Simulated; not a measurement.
# CaS: how pressure changes the gap

Oldhamite (CaS) in the cubic space group Fm3̄m, with a = 5.686 Å. The cell was relaxed at a row of set volumes; bands by the unnamed code with PBE.

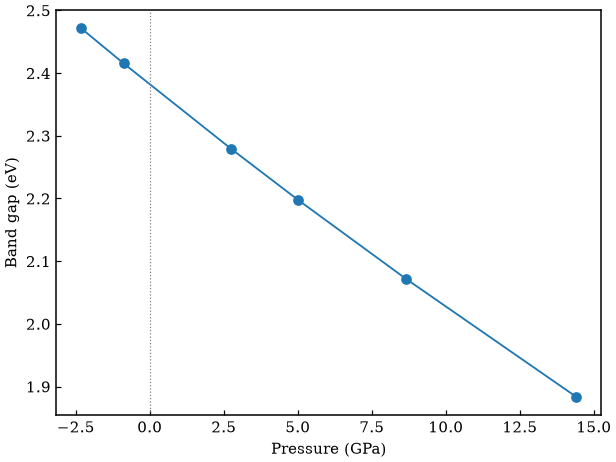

Near zero pressure the gap narrows by about 38 meV/GPa. At 14.4 GPa it has come to 1.88 eV. Negative pressure stands for a crystal that is stretched. The gap itself is probably too small, as PBE gaps mostly are.

Values given without a source come from calculations.

Measured cost of this study's runs, whether or not they are used above (unnamed code, PBE, CaS, 2 atoms, cutoff 420 eV), all on 4 threads of Arm Neoverse V2, shared host:

| run | k-mesh | dense mesh | runs | wall time |
| --- | --- | --- | --- | --- |
| SCF | 6×6×6 | – | 1 | 0.27 s |
| SCF | 8×8×8 | – | 7 | 0.33 to 0.4 s each |
| SCF, dense-mesh levels and bands, from a saved state | 8×8×8 | 14×14×14 | 4 | 0.9 to 0.99 s each |
| SCF and states at listed k-points, from a saved state | 8×8×8 | – | 6 | 0.79 to 0.89 s each |
| SCF, dense-mesh levels and bands, from a saved state | 8×8×8 | 16×16×16 | 2 | 1 s each |
